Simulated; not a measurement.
**CH8OSi2: single points with varied inputs**

How do the results and run time of CH8OSi2 respond when the settings are drawn wide?

Program: an electronic-structure code, Gaussian basis. Level of theory: the settings change from run to run. These are calculated values, not measurements.

## (1) The molecule

The geometry comes from an earlier relaxation with PBE0-D4 in a triple-zeta def2 set; it is a stationary point, not always the lowest conformer.

SMILES `C[SiH2]O[SiH3]`, 12 atoms, charge 0, spin multiplicity 1.

Atoms are counted from 1 here; the program's logs count them from 0.

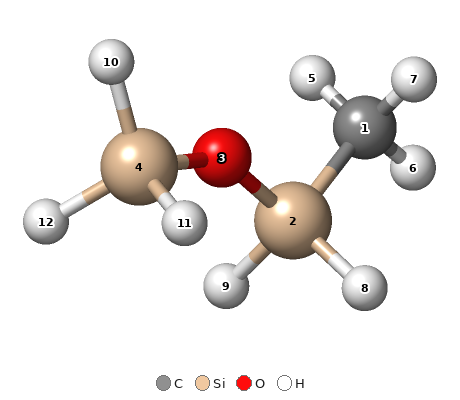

The structure; carbon grey, silicon light orange, oxygen red, hydrogen white; atoms are numbered from 1 in the order of the file.

## (2) revPBE0/6-31++G**

Options: atoms shaken by 0.15 Å.

in.yaml

```yaml
crystal:
  periodic: [false, false, false]
  atoms:
    - {symbol: C, position_ang: [0.245740, 2.074249, -0.879668]}
    - {symbol: Si, position_ang: [1.092977, 0.185601, -0.269680]}
    - {symbol: O, position_ang: [-0.699485, -0.782369, 0.086912]}
    - {symbol: Si, position_ang: [-1.426320, -2.011166, 0.859665]}
    - {symbol: H, position_ang: [-0.144583, 1.687735, -1.774579]}
    - {symbol: H, position_ang: [1.264206, 2.559738, -0.852468]}
    - {symbol: H, position_ang: [-0.102227, 2.511719, -0.302405]}
    - {symbol: H, position_ang: [1.970639, 0.531706, 1.471762]}
    - {symbol: H, position_ang: [1.727624, -0.417507, -0.940775]}
    - {symbol: H, position_ang: [-2.431762, -1.848998, 0.556766]}
    - {symbol: H, position_ang: [-1.051692, -1.991558, 2.231319]}
    - {symbol: H, position_ang: [-0.727182, -3.222275, -0.478239]}
basis:
  gaussian: {orbitals: "6-31++G**"}
hamiltonian: {xc: {name: revPBE0}}
output: {forces: true}
```

Launch:

```sh
dft run in.yaml --threads 2 --pin off --events-out ev --progress --plain --max-ram 32768MiB --backend cpu
```

Standard output:

```text
Functional definition: revPBE0
  name "revPBE0"
  cite "Zhang & Yang, Phys. Rev. Lett. 80, 890 (1998) doi:10.1103/PhysRevLett.80.890"
  cite "Adamo & Barone, J. Chem. Phys. 110, 6158 (1999) doi:10.1063/1.478522"
  cite "Perdew, Burke & Ernzerhof, Phys. Rev. Lett. 77, 3865 (1996) doi:10.1103/PhysRevLett.77.3865"
  parameter a = 0.25
  parameter kappa = 1.245
  parameter beta = 0.06672455060314922
  exchange = (1 - a)*pbe_x(kappa = kappa, mu = beta*pi^2/3) + a*exact_x
  correlation = pbe_c(beta = beta)
1160 factors; integrals over basis functions are off by at most 1.3e-3 eV
mean field evaluation 1: about -18938.9367 eV, gradient 8.0e1 eV
mean field evaluation 2: about -18854.3770 eV, gradient 1.9e2 eV
mean field evaluation 4: about -18952.4510 eV, gradient 1.6e1 eV
mean field evaluation 8: about -18953.1966 eV, gradient 9.8e-1 eV
mean field evaluation 16: about -18953.1998 eV, gradient 1.6e-4 eV
mean field -18953.19984304 eV, -696.5172472913 hartree, gradient 2.1e-5 eV, S^2 0.000000; 0 other end points of the search recorded, 0 dependent functions left out
the calculation of the forces begins
reference -18953.19994536 eV, -696.5172510517 hartree; 25, 25 occupied and 107, 107 virtual orbitals, 1160 factors
Total energy: -18953.19994536 eV, -696.5172510517 hartree
Atom 0 at     0.245740     2.074249    -0.879668 Å, force    15.444365   -15.152299   -14.897370 eV/Å
Atom 1 at     1.092977     0.185601    -0.269680 Å, force   -14.086185    10.621141    14.722364 eV/Å
Atom 2 at    -0.699485    -0.782369     0.086912 Å, force     4.393587     3.444454    -1.009027 eV/Å
Atom 3 at    -1.426320    -2.011166     0.859665 Å, force    21.066604    -4.316947     1.206633 eV/Å
Atom 4 at    -0.144583     1.687735    -1.774579 Å, force    -0.836132     0.715155    -1.368031 eV/Å
Atom 5 at     1.264206     2.559738    -0.852468 Å, force    -0.657270    -0.136567    -1.488335 eV/Å
Atom 6 at    -0.102227     2.511719    -0.302405 Å, force   -12.260245    12.305735    17.567854 eV/Å
Atom 7 at     1.970639     0.531706     1.471762 Å, force    -1.325474    -0.776322    -2.949305 eV/Å
Atom 8 at     1.727624    -0.417507    -0.940775 Å, force     9.807162    -9.364225   -10.681745 eV/Å
Atom 9 at    -2.431762    -1.848998     0.556766 Å, force   -20.530048     2.530106    -5.148570 eV/Å
Atom 10 at    -1.051692    -1.991558     2.231319 Å, force     0.162849    -0.674893     1.452251 eV/Å
Atom 11 at    -0.727182    -3.222275    -0.478239 Å, force    -1.179214     0.804661     2.593280 eV/Å
Dipole moment:     0.276564     0.355136    -0.059538 e Å
```

It took 5.5 s on 2 threads, shared host.

Largest force 26.269 eV/Å, dipole 2.18 D.

## (3) wB97M-V/def2-mTZVPP

This run has atoms shaken by 0.08 Å, finite nuclei, the search for lower states set to light.

in.yaml

```yaml
crystal:
  periodic: [false, false, false]
  atoms:
    - {symbol: C, position_ang: [0.475405, 2.019205, -0.823711]}
    - {symbol: Si, position_ang: [0.790080, 0.413469, -0.082369]}
    - {symbol: O, position_ang: [-0.444573, -0.606554, 0.174770]}
    - {symbol: Si, position_ang: [-1.134135, -1.843699, 0.721315]}
    - {symbol: H, position_ang: [0.061717, 1.827009, -1.732413]}
    - {symbol: H, position_ang: [1.490576, 2.493912, -1.010161]}
    - {symbol: H, position_ang: [-0.282279, 2.515012, -0.171254]}
    - {symbol: H, position_ang: [1.556797, 0.439054, 1.385522]}
    - {symbol: H, position_ang: [1.916321, -0.304153, -0.856923]}
    - {symbol: H, position_ang: [-2.597682, -1.787310, 0.451523]}
    - {symbol: H, position_ang: [-0.856555, -2.062217, 2.102901]}
    - {symbol: H, position_ang: [-0.505847, -3.170406, -0.021977]}
basis:
  gaussian: {orbitals: def2-mTZVPP, nuclear_model: gaussian}
hamiltonian: {xc: {name: wB97M-V}}
scf: {lower_state_search: light}
output: {forces: true}
```

The command is unchanged.

Standard output:

```text
Functional definition: wB97M-V
  name "wB97M-V"
  cite "Mardirossian & Head-Gordon, J. Chem. Phys. 144, 214110 (2016) doi:10.1063/1.4952647"
  cite "Becke, J. Chem. Phys. 107, 8554 (1997) doi:10.1063/1.475007"
  cite "Vydrov & Van Voorhis, J. Chem. Phys. 133, 244103 (2010) doi:10.1063/1.3521275"
  # Of w^i u^j: cxij and so on, Table III.
  parameter omega = 0.3/bohr
  parameter cx = 0.15
  parameter cx01 = 1.007
  parameter cx10 = 0.259
  parameter css00 = 0.443
  parameter css04 = -1.437
  parameter css10 = -4.535
  parameter css20 = -3.390
  parameter css43 = 4.278
  parameter cos00 = 1.000
  parameter cos10 = 1.358
  parameter cos20 = 2.924
  parameter cos21 = -8.812
  parameter cos60 = -1.390
  parameter cos61 = 9.142
  parameter b = 6.0
  parameter c = 0.01
  gx(w, u) = 1 - cx + cx01*u + cx10*w
  gss(w, u) = css00 + css04*u^4 + css10*w + css20*w^2 + css43*w^4*u^3
  gos(w, u) = cos00 + cos10*w + (cos20 + cos21*u)*w^2 + (cos60 + cos61*u)*w^6
  exchange = spin_sum(e_x_unif_sr(omega)*gx(b97_w, b97_u_x)) + cx*exact_x_sr(omega) + exact_x_lr(omega)
  correlation = spin_sum(e_c_pw_mod_same_spin*gss(b97_w, b97_u_same))
      + integral(e_c_pw_mod_opposite_spin*gos(b97_w_opposite, b97_u_opposite)) + vv10(b, c)
1273 factors; integrals over basis functions are off by at most 1.4e-3 eV
402 factors; integrals over basis functions are off by at most 4.0e-6 eV
mean field evaluation 1: about -18963.9942 eV, gradient 5.7e1 eV
mean field evaluation 2: about -18963.6549 eV, gradient 5.9e1 eV
mean field evaluation 4: about -18969.3628 eV, gradient 1.9e0 eV
mean field evaluation 8: about -18969.4047 eV, gradient 4.3e-2 eV
mean field evaluation 16: about -18969.4047 eV, gradient 3.7e-5 eV
mean field -18969.40470554 eV, -697.1127650041 hartree, gradient 3.7e-5 eV, S^2 0.000000; 0 other end points of the search recorded, 0 dependent functions left out
the calculation of the forces begins
reference -18969.40476214 eV, -697.1127670842 hartree; 25, 25 occupied and 112, 112 virtual orbitals, 1273 factors
Total energy: -18969.40476214 eV, -697.1127670842 hartree
Atom 0 at     0.475405     2.019205    -0.823711 Å, force     0.962290     1.142850     2.396659 eV/Å
Atom 1 at     0.790080     0.413469    -0.082369 Å, force     4.005071    -1.892303     2.466085 eV/Å
Atom 2 at    -0.444573    -0.606554     0.174770 Å, force     1.425305     4.381521    -2.162977 eV/Å
Atom 3 at    -1.134135    -1.843699     0.721315 Å, force    -1.680885    -6.075678    -0.219657 eV/Å
Atom 4 at     0.061717     1.827009    -1.732413 Å, force    -1.391797    -0.268141    -2.885201 eV/Å
Atom 5 at     1.490576     2.493912    -1.010161 Å, force    -1.428492    -0.095241     0.634912 eV/Å
Atom 6 at    -0.282279     2.515012    -0.171254 Å, force     0.939718     0.409841    -0.640441 eV/Å
Atom 7 at     1.556797     0.439054     1.385522 Å, force    -1.186303     0.410881    -1.761064 eV/Å
Atom 8 at     1.916321    -0.304153    -0.856923 Å, force    -1.001873     0.373540     0.108804 eV/Å
Atom 9 at    -2.597682    -1.787310     0.451523 Å, force     0.221497    -0.011772     0.109654 eV/Å
Atom 10 at    -0.856555    -2.062217     2.102901 Å, force     0.052743     0.006116     1.107169 eV/Å
Atom 11 at    -0.505847    -3.170406    -0.021977 Å, force    -0.917273     1.618384     0.846058 eV/Å
Dipole moment:    -0.088552     0.387729    -0.149981 e Å
```

Wall time 13 s (2 threads, shared host).

Largest force 6.308 eV/Å, dipole 2.04 D.

## (4) wB97X-V/aug-pcseg-2

Set apart from the defaults: coordinates scaled by 1.25.

in.yaml

```yaml
crystal:
  periodic: [false, false, false]
  atoms:
    - {symbol: C, position_ang: [0.605915, 2.482511, -0.980929]}
    - {symbol: Si, position_ang: [1.104573, 0.415305, -0.053642]}
    - {symbol: O, position_ang: [-0.634717, -0.639422, 0.201116]}
    - {symbol: Si, position_ang: [-1.471064, -2.385252, 0.845392]}
    - {symbol: H, position_ang: [-0.003859, 2.337192, -2.194019]}
    - {symbol: H, position_ang: [1.748997, 3.209443, -1.162641]}
    - {symbol: H, position_ang: [-0.226030, 3.193819, -0.164574]}
    - {symbol: H, position_ang: [1.939853, 0.619037, 1.597647]}
    - {symbol: H, position_ang: [2.242645, -0.548464, -1.168047]}
    - {symbol: H, position_ang: [-3.305101, -2.279055, 0.594434]}
    - {symbol: H, position_ang: [-1.108068, -2.651393, 2.648901]}
    - {symbol: H, position_ang: [-0.796768, -3.822848, -0.121011]}
basis:
  gaussian: {orbitals: aug-pcseg-2}
hamiltonian: {xc: {name: wB97X-V}}
output: {forces: true}
```

Launch:

```sh
dft run in.yaml --threads 2 --pin off --events-out ev --progress --plain --max-ram 32768MiB --backend cuda --devices 0, --max-vram 18GiB
```

Standard output:

```text
Functional definition: wB97X-V
  name "wB97X-V"
  cite "Mardirossian & Head-Gordon, Phys. Chem. Chem. Phys. 16, 9904 (2014) doi:10.1039/C3CP54374A"
  cite "Becke, J. Chem. Phys. 107, 8554 (1997) doi:10.1063/1.475007"
  cite "Vydrov & Van Voorhis, J. Chem. Phys. 133, 244103 (2010) doi:10.1063/1.3521275"
  parameter omega = 0.3/bohr
  parameter cx = 0.167
  parameter cx1 = 0.603
  parameter cx2 = 1.194
  parameter css0 = 0.556
  parameter css1 = -0.257
  parameter cos0 = 1.219
  parameter cos1 = -1.850
  parameter b = 6.0
  parameter c = 0.01
  exchange = spin_sum(e_x_unif_sr(omega)*poly(b97_u_x, 1 - cx, cx1, cx2)) + cx*exact_x_sr(omega) + exact_x_lr(omega)
  correlation = spin_sum(e_c_pw_same_spin*poly(b97_u_same, css0, css1))
      + integral(e_c_pw_opposite_spin*poly(b97_u_opposite, cos0, cos1)) + vv10(b, c)
1573 factors; their error is unknown
728 factors; integrals over basis functions are off by at most 3.5e-5 eV
mean field evaluation 1: about -18952.8630 eV, gradient 5.9e1 eV
mean field evaluation 2: about -18938.2917 eV, gradient 1.0e2 eV
mean field evaluation 4: about -18960.0681 eV, gradient 5.4e0 eV
mean field evaluation 8: about -18960.1453 eV, gradient 4.6e-2 eV
mean field evaluation 16: about -18960.1769 eV, gradient 1.6e-4 eV
mean field -18960.17694270 eV, -696.7736509746 hartree, gradient 4.4e-5 eV, S^2 0.000000; 0 other end points of the search recorded, 0 dependent functions left out
the calculation of the forces begins
reference -18960.17693798 eV, -696.7736508013 hartree; 25, 25 occupied and 351, 351 virtual orbitals, 1573 factors
Total energy: -18960.17693798 eV, -696.7736508013 hartree
Atom 0 at     0.605915     2.482511    -0.980929 Å, force    -0.492645     1.266333    -0.588131 eV/Å
Atom 1 at     1.104573     0.415305    -0.053642 Å, force    -1.114576    -0.978470     0.290079 eV/Å
Atom 2 at    -0.634717    -0.639422     0.201116 Å, force     1.519713    -1.330150     0.725802 eV/Å
Atom 3 at    -1.471064    -2.385252     0.845392 Å, force     1.013586     1.197637    -0.393869 eV/Å
Atom 4 at    -0.003859     2.337192    -2.194019 Å, force     2.094440     0.408531     4.181458 eV/Å
Atom 5 at     1.748997     3.209443    -1.162641 Å, force    -3.806480    -2.589807     0.676533 eV/Å
Atom 6 at    -0.226030     3.193819    -0.164574 Å, force     2.853230    -2.516948    -2.749858 eV/Å
Atom 7 at     1.939853     0.619037     1.597647 Å, force    -1.556667    -0.343471    -2.930319 eV/Å
Atom 8 at     2.242645    -0.548464    -1.168047 Å, force    -2.090938     1.717144     1.951154 eV/Å
Atom 9 at    -3.305101    -2.279055     0.594434 Å, force     3.405859    -0.031229     0.395851 eV/Å
Atom 10 at    -1.108068    -2.651393     2.648901 Å, force    -0.633434     0.549530    -3.264136 eV/Å
Atom 11 at    -0.796768    -3.822848    -0.121011 Å, force    -1.192088     2.650900     1.705438 eV/Å
Dipole moment:     0.108160     0.050537    -0.009642 e Å
```

It took 11 s on 1 × H100 (card shared with other runs) with 2 threads, shared host; peak host memory 0.97 GiB.

Largest force 4.694 eV/Å, dipole 0.58 D.

## (5) B3LYP5/def2-SVP

Options: the search for lower states set to off.

in.yaml

```yaml
crystal:
  periodic: [false, false, false]
  atoms:
    - {symbol: C, position_ang: [0.484732, 1.986008, -0.784743]}
    - {symbol: Si, position_ang: [0.883658, 0.332244, -0.042914]}
    - {symbol: O, position_ang: [-0.507774, -0.511537, 0.160893]}
    - {symbol: Si, position_ang: [-1.176851, -1.908201, 0.676313]}
    - {symbol: H, position_ang: [-0.003087, 1.869754, -1.755215]}
    - {symbol: H, position_ang: [1.399197, 2.567554, -0.930113]}
    - {symbol: H, position_ang: [-0.180824, 2.555055, -0.131659]}
    - {symbol: H, position_ang: [1.551883, 0.495230, 1.278118]}
    - {symbol: H, position_ang: [1.794116, -0.438771, -0.934438]}
    - {symbol: H, position_ang: [-2.644081, -1.823244, 0.475547]}
    - {symbol: H, position_ang: [-0.886454, -2.121115, 2.119121]}
    - {symbol: H, position_ang: [-0.637415, -3.058278, -0.096809]}
basis:
  gaussian: {orbitals: def2-SVP}
hamiltonian: {xc: {name: B3LYP5}}
scf: {lower_state_search: off}
```

Launch:

```sh
dft run in.yaml --threads 2 --pin off --events-out ev --progress --plain --max-ram 32768MiB --backend cpu
```

Standard output:

```text
Functional definition: B3LYP5
  name "B3LYP5"
  cite "Stephens, Devlin, Chabalowski & Frisch, J. Phys. Chem. 98, 11623 (1994) doi:10.1021/j100096a001"
  cite "Becke, Phys. Rev. A 38, 3098 (1988) doi:10.1103/PhysRevA.38.3098"
  cite "Lee, Yang & Parr, Phys. Rev. B 37, 785 (1988) doi:10.1103/PhysRevB.37.785"
  cite "Vosko, Wilk & Nusair, Can. J. Phys. 58, 1200 (1980) doi:10.1139/p80-159"
  parameter a0 = 0.2
  parameter ax = 0.72
  parameter ac = 0.81
  exchange = (1 - a0 - ax)*slater_x + ax*b88_x + a0*exact_x
  correlation = (1 - ac)*vwn5_c + ac*lyp_c
these checks for a lower state are left out or cut short: stability, starts, cluster_reference, orbital_swaps, neighbouring_geometries, increment
1157 factors; their error is unknown
mean field evaluation 1: about -18952.2820 eV, gradient 6.4e1 eV
mean field evaluation 2: about -18940.2895 eV, gradient 1.0e2 eV
mean field evaluation 4: about -18960.5456 eV, gradient 4.6e0 eV
mean field evaluation 8: about -18960.5936 eV, gradient 2.0e-2 eV
mean field evaluation 16: about -18960.6555 eV, gradient 1.8e-6 eV
mean field -18960.65552321 eV, -696.7912384842 hartree, gradient 1.8e-6 eV, S^2 0.000000; 0 other end points of the search recorded, 0 dependent functions left out
reference -18960.65581859 eV, -696.7912493391 hartree; 25, 25 occupied and 79, 79 virtual orbitals, 1157 factors
Total energy: -18960.65581859 eV, -696.7912493391 hartree
Checks for a lower state left out: stability, starts, cluster_reference, orbital_swaps, neighbouring_geometries, increment
```

Run time: 1.7 s. Hardware: 2 threads, shared host.

## (6) wPBEh/pcseg-2

This run has multiplicity 3, density fitting with cc-pVTZ-jkfit.

Changes to in.yaml since step 5:

```diff
@@ -16,4 +16,4 @@
 basis:
-  gaussian: {orbitals: def2-SVP}
-hamiltonian: {xc: {name: B3LYP5}}
-scf: {lower_state_search: off}
+  gaussian: {orbitals: pcseg-2, fitting: {mean_field: cc-pVTZ-jkfit}}
+magnetization: {spin_polarized: true, initial_magnetization: 2}
+hamiltonian: {xc: {name: wPBEh}}
```

The command is unchanged.

Standard output:

```text
Functional definition: wPBEh
  name "wPBEh"
  cite "Heyd, Scuseria & Ernzerhof, J. Chem. Phys. 118, 8207 (2003) doi:10.1063/1.1564060"
  cite "Krukau, Vydrov, Izmaylov & Scuseria, J. Chem. Phys. 125, 224106 (2006) doi:10.1063/1.2404663"
  cite "Heyd & Scuseria, J. Chem. Phys. 120, 7274 (2004) doi:10.1063/1.1668634"
  cite "Ernzerhof & Perdew, J. Chem. Phys. 109, 3313 (1998) doi:10.1063/1.476928"
  cite "Perdew, Burke & Ernzerhof, Phys. Rev. Lett. 77, 3865 (1996) doi:10.1103/PhysRevLett.77.3865"
  parent pbe
  parameter a = 0.25
  parameter omega = 0.11/bohr
  exchange = wpbe_x - a*pbe_x_sr(omega) + a*exact_x_sr(omega)
  correlation = pbe_c
640 factors; integrals over basis functions are off by at most 8.2e-1 eV
640 factors; integrals over basis functions are off by at most 1.9e-7 eV
mean field evaluation 1: about -18947.3948 eV, gradient 5.1e1 eV
mean field evaluation 2: about -18918.3360 eV, gradient 9.3e1 eV
mean field evaluation 4: about -18957.7944 eV, gradient 8.9e0 eV
mean field evaluation 8: about -18958.2823 eV, gradient 3.2e-1 eV
mean field evaluation 16: about -18958.2842 eV, gradient 1.3e-3 eV
mean field evaluation 32: about -18956.6685 eV, gradient 5.7e0 eV
mean field evaluation 64: about -18958.1351 eV, gradient 4.5e-2 eV
mean field -18958.28423545 eV, -696.7040952664 hartree, gradient 1.1e-5 eV, S^2 2.007108; 10 other end points of the search recorded, 0 dependent functions left out
reference -18958.28430223 eV, -696.7040977204 hartree; 26, 24 occupied and 214, 216 virtual orbitals, 640 factors
Total energy: -18958.28430223 eV, -696.7040977204 hartree
```

Wall time 71 s (2 threads, shared host); peak memory 1 GiB.

⟨S²⟩ 2.007.

## (7) B97M-V/aug-cc-pVDZ

Changes to in.yaml since step 6:

```diff
@@ -16,4 +16,4 @@
 basis:
-  gaussian: {orbitals: pcseg-2, fitting: {mean_field: cc-pVTZ-jkfit}}
-magnetization: {spin_polarized: true, initial_magnetization: 2}
-hamiltonian: {xc: {name: wPBEh}}
+  gaussian: {orbitals: aug-cc-pVDZ}
+hamiltonian: {xc: {name: B97M-V}}
+output: {forces: true}
```

Launched as before.

Standard output:

```text
Functional definition: B97M-V
  name "B97M-V"
  cite "Mardirossian & Head-Gordon, J. Chem. Phys. 142, 074111 (2015) doi:10.1063/1.4907719"
  cite "Becke, J. Chem. Phys. 107, 8554 (1997) doi:10.1063/1.475007"
  cite "Vydrov & Van Voorhis, J. Chem. Phys. 133, 244103 (2010) doi:10.1063/1.3521275"
  # Of w^i u^j: cxij and so on, Table III.
  parameter cx00 = 1.000
  parameter cx01 = 1.308
  parameter cx02 = 1.901
  parameter cx10 = 0.416
  parameter cx11 = 3.070
  parameter css00 = 1.000
  parameter css02 = -1.855
  parameter css10 = -5.668
  parameter css32 = -20.497
  parameter css42 = -20.364
  parameter cos00 = 1.000
  parameter cos01 = 1.573
  parameter cos03 = -6.298
  parameter cos10 = 2.535
  parameter cos32 = -6.427
  parameter b = 6.0
  parameter c = 0.01
  gx(w, u) = cx00 + cx01*u + cx02*u^2 + (cx10 + cx11*u)*w
  gss(w, u) = css00 + css02*u^2 + css10*w + (css32*w^3 + css42*w^4)*u^2
  gos(w, u) = cos00 + cos01*u + cos03*u^3 + cos10*w + cos32*w^3*u^2
  exchange = spin_sum(e_x_unif_s*gx(b97_w, b97_u_x))
  correlation = spin_sum(e_c_pw_mod_same_spin*gss(b97_w, b97_u_same))
      + integral(e_c_pw_mod_opposite_spin*gos(b97_w_opposite, b97_u_opposite)) + vv10(b, c)
1587 factors; their error is unknown
mean field evaluation 1: about -18955.5233 eV, gradient 7.4e1 eV
mean field evaluation 2: about -18925.9410 eV, gradient 1.3e2 eV
mean field evaluation 4: about -18966.9457 eV, gradient 9.5e0 eV
mean field evaluation 8: about -18967.1642 eV, gradient 3.1e-1 eV
mean field evaluation 16: about -18967.0880 eV, gradient 6.2e-5 eV
mean field -18967.08797769 eV, -697.0276268262 hartree, gradient 1.1e-5 eV, S^2 0.000000; 0 other end points of the search recorded, 0 dependent functions left out
the calculation of the forces begins
reference -18967.08815599 eV, -697.0276333786 hartree; 25, 25 occupied and 147, 147 virtual orbitals, 1587 factors
Total energy: -18967.08815599 eV, -697.0276333786 hartree
Atom 0 at     0.484732     1.986008    -0.784743 Å, force    -0.008512     0.039683    -0.017473 eV/Å
Atom 1 at     0.883658     0.332244    -0.042914 Å, force     0.861110     0.520054    -0.125680 eV/Å
Atom 2 at    -0.507774    -0.511537     0.160893 Å, force    -0.586568     0.526571    -0.285801 eV/Å
Atom 3 at    -1.176851    -1.908201     0.676313 Å, force    -0.373623    -0.940633     0.355814 eV/Å
Atom 4 at    -0.003087     1.869754    -1.755215 Å, force    -0.021875     0.009645    -0.040964 eV/Å
Atom 5 at     1.399197     2.567554    -0.930113 Å, force     0.018638     0.025077    -0.008464 eV/Å
Atom 6 at    -0.180824     2.555055    -0.131659 Å, force    -0.028226     0.034429     0.016881 eV/Å
Atom 7 at     1.551883     0.495230     1.278118 Å, force     0.082022     0.011135     0.154863 eV/Å
Atom 8 at     1.794116    -0.438771    -0.934438 Å, force     0.109855    -0.095840    -0.098051 eV/Å
Atom 9 at    -2.644081    -1.823244     0.475547 Å, force    -0.129414     0.023701    -0.024631 eV/Å
Atom 10 at    -0.886454    -2.121115     2.119121 Å, force     0.024565    -0.025072     0.159309 eV/Å
Atom 11 at    -0.637415    -3.058278    -0.096809 Å, force     0.052027    -0.128751    -0.085803 eV/Å
Dipole moment:     0.006554     0.171518    -0.071720 e Å
```

Wall time 20 s (2 threads, shared host).

Largest force 1.073 eV/Å, dipole 0.89 D.

[end of part 1 of 2]

Hardware used for the timed runs behind this: 2 threads (processor not recorded), plus one NVIDIA H100 GPU for one of the runs. Some GPUs were shared, and the program was a development build.
